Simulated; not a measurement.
# MnRh: which moments are parallel?

MnRh (space group P4/mmm, No. 123). Collinear spins, PBEsol. Red arrows stand for moments up, blue ones for moments down; the arrows' direction in space is only a way to draw them. Other atoms are drawn small. Thin lines mark a cell that repeats in the calculation.

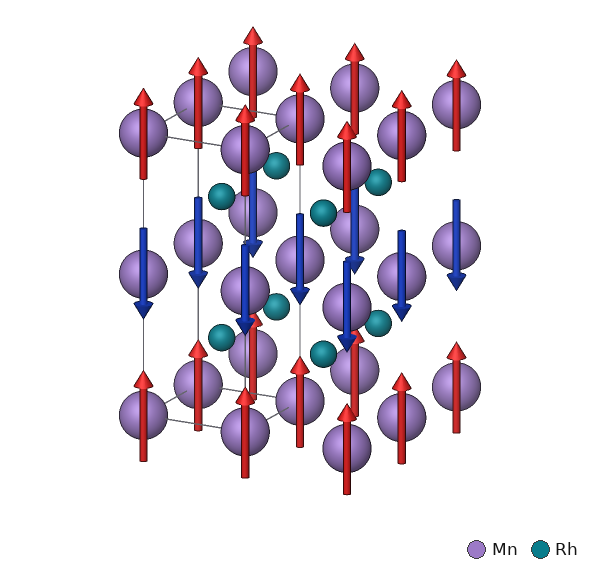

The Mn atoms carry 3.25 μB each, as the program attributes them to the atoms. Counted once each, as many moments point up as down, so the order is antiferromagnetic; the picture shows some atoms more than once. Seen from any one Mn atom, all four Mn at 2.78 Å are parallel; both Mn at 3.56 Å are antiparallel; all four Mn at 3.93 Å are parallel. One run doesn't tell whether another order has a lower energy.

Cost of the run (SCF, PBEsol, spin-polarised, MnRh, 4 atoms, k-mesh 14×14×6, cutoff 420 eV): 5.7 s of wall time on 4 threads of Intel Xeon Platinum 8488C (Sapphire Rapids), shared host.
